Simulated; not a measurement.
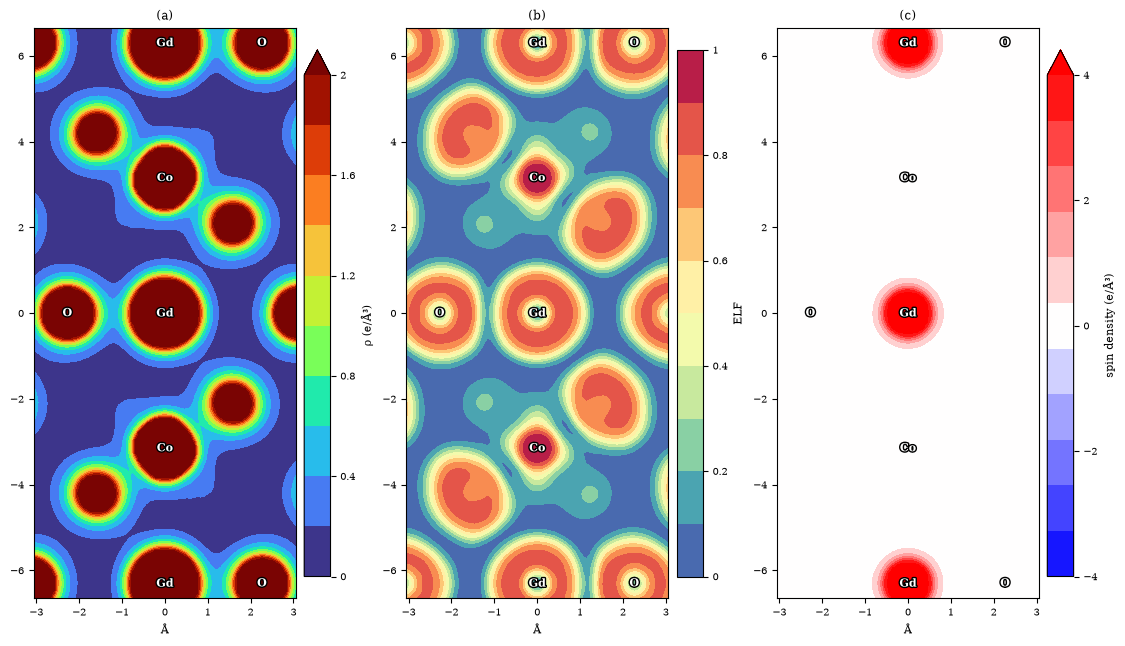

The picture shows: GdCoO3. (a) valence pseudo-density; (b) ELF; (c) spin density (up minus down) on the (100) plane of the conventional cell.

Space group R-3c; Hubbard U of 6 eV on Gd f and 3.32 eV on Co d only; spin-polarised.

Theory: DFT PBE+U, scalar-relativistic, plane waves, PAW.

```
Gd Co O
1.0
     5.41894    0.00000    0.00000
    -2.70947    4.69294    0.00000
     0.00000    0.00000   12.60641
Gd Co O
6 6 18
Direct
  0.66667 0.33333 0.08333
  0.33333 0.66667 0.41667
  0.00000 0.00000 0.75000
  0.00000 0.00000 0.25000
  0.66667 0.33333 0.58333
  0.33333 0.66667 0.91667
  0.00000 0.00000 0.00000
  0.66667 0.33333 0.33333
  0.33333 0.66667 0.66667
  0.33333 0.66667 0.16667
  0.00000 0.00000 0.50000
  0.66667 0.33333 0.83333
  0.41878 0.00000 0.25000
  0.08544 0.33333 0.58333
  0.75211 0.66667 0.91667
  0.58122 0.58122 0.25000
  0.24789 0.91456 0.58333
  0.91456 0.24789 0.91667
  0.00000 0.41878 0.25000
  0.66667 0.75211 0.58333
  0.33333 0.08544 0.91667
  0.24789 0.33333 0.08333
  0.91456 0.66667 0.41667
  0.58122 0.00000 0.75000
  0.08544 0.75211 0.08333
  0.75211 0.08544 0.41667
  0.41878 0.41878 0.75000
  0.66667 0.91456 0.08333
  0.33333 0.24789 0.41667
  0.00000 0.58122 0.75000
```

### What does the map show?

The section cuts through Gd, Co and O sites. Atoms just off the plane (O, 0.4 Å away) can leave unmarked features too. Gd–O (2.27 Å): ρ is about 0.53 e/Å³ halfway; the ELF peaks at about 0.85 in the valence shell of O, 0.6 Å from its nucleus, and drops to about 0.20 between the two atoms: no localised pair shows between them. Between the atoms the lowest density in this plane is 0.06 e/Å³. The features right at Gd and Co lie inside the PAW spheres, where the map follows smoothed inner orbitals and isn't to be read closely. The spin density sits on Gd: +6.8 μB (×6) in one cell of 30 atoms: parallel moments (a ferromagnetic arrangement) in this solution. The cell of the calculation (10 atoms) carries 14.0 μB of net spin moment.

The PBE+U cell relaxation behind this (10 atoms in its input) needed 23 s of wall time on 8 threads of AMD EPYC 7R43 (Zen 3), with a peak memory of 1.1 GiB. The command was `dft run input.yaml --threads 8 --pin off --max-ram 14336MiB --backend cpu --events-out ev --progress --plain --runs-dir out`. The host was shared with other jobs. The program was a development build.
